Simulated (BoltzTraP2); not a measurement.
# Zn₂SeS: S against the chemical potential

Zn₂SeS in the trigonal space group R3m; a = 3.860 Å and c = 18.936 Å. Bands from the unnamed code with r²SCAN, interpolated and summed by BoltzTraP2 with a constant relaxation time.

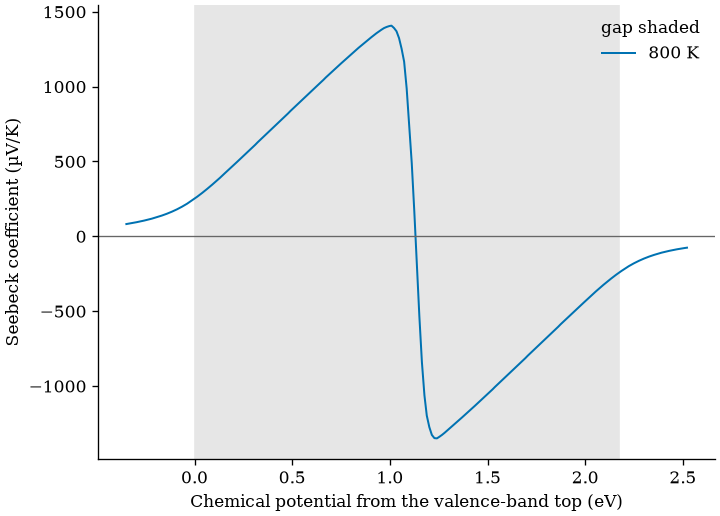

At 800 K S reaches 1407 µV/K on the hole side of the gap and −1349 µV/K on the electron side. It passes through zero at 1.13 eV, where the parts of holes and electrons cancel, close to the middle of the gap. The rule of Goldsmid and Sharp, E_g ≈ 2e|S|T at the largest |S|, gives 2.25 eV; the gap of these bands is 2.17 eV. r²SCAN tends to make gaps too small, and the peaks with them. The bands have no spin–orbit coupling, which in a crystal with Se shifts and splits the band edges somewhat. The run says nothing on whether this crystal structure is the stable one.

Values given without a source come from calculations.

Measured cost of this study's runs, whether or not they are used above (r2SCAN+D4, Zn2SeS, 4 atoms), all on 2 threads of Intel Xeon Platinum 8488C (Sapphire Rapids), shared host:

| program | run | k-mesh | cutoff | dense mesh | wall time |
| --- | --- | --- | --- | --- | --- |
| unnamed code | SCF | 9×9×9 | 500 eV | – | 17 s |
| unnamed code | SCF, dense-mesh levels and bands, from a saved state | 9×9×9 | 500 eV | 18×18×18 | 79 s |
| BoltzTraP2 | BoltzTraP2 interpolation and integration | – | – | 18×18×18 | 9.4 s |
